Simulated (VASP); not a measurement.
# Bands of PbO along high-symmetry lines, by element

Litharge (PbO) (space group P4/nmm, No. 129), a = 3.948 Å and c = 4.872 Å. A TB-mBJ calculation by VASP (6 × 6 × 5 k-points). The size of the dots shows how much of each state lies on each element, as shares of the weight projected on atoms.

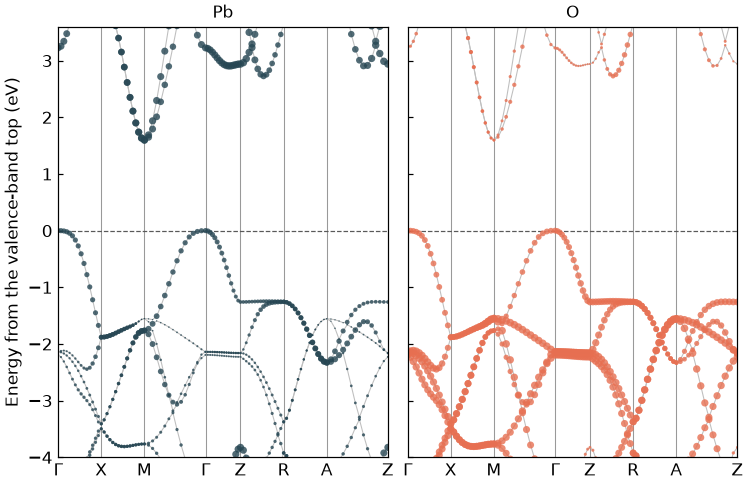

At the valence-band top, at Γ, 56 % of the weight lies on O and 44 % on Pb. At the conduction-band bottom, at M, 86 % of the weight lies on Pb and 14 % on O. On the lines shown, the highest filled state is at Γ, the lowest empty one at M. That makes an indirect gap of 1.60 eV. Vertical transitions start at 3.15 eV, at M. No spin–orbit coupling is included, which for Pb changes the bands noticeably.

The run (VASP, SCF and bands, TB-mBJ, PbO, 4 atoms, k-mesh 6×6×5, cutoff 520 eV) took 99 s on 4 MPI ranks of Intel Xeon 6975P-C (Granite Rapids), shared host.
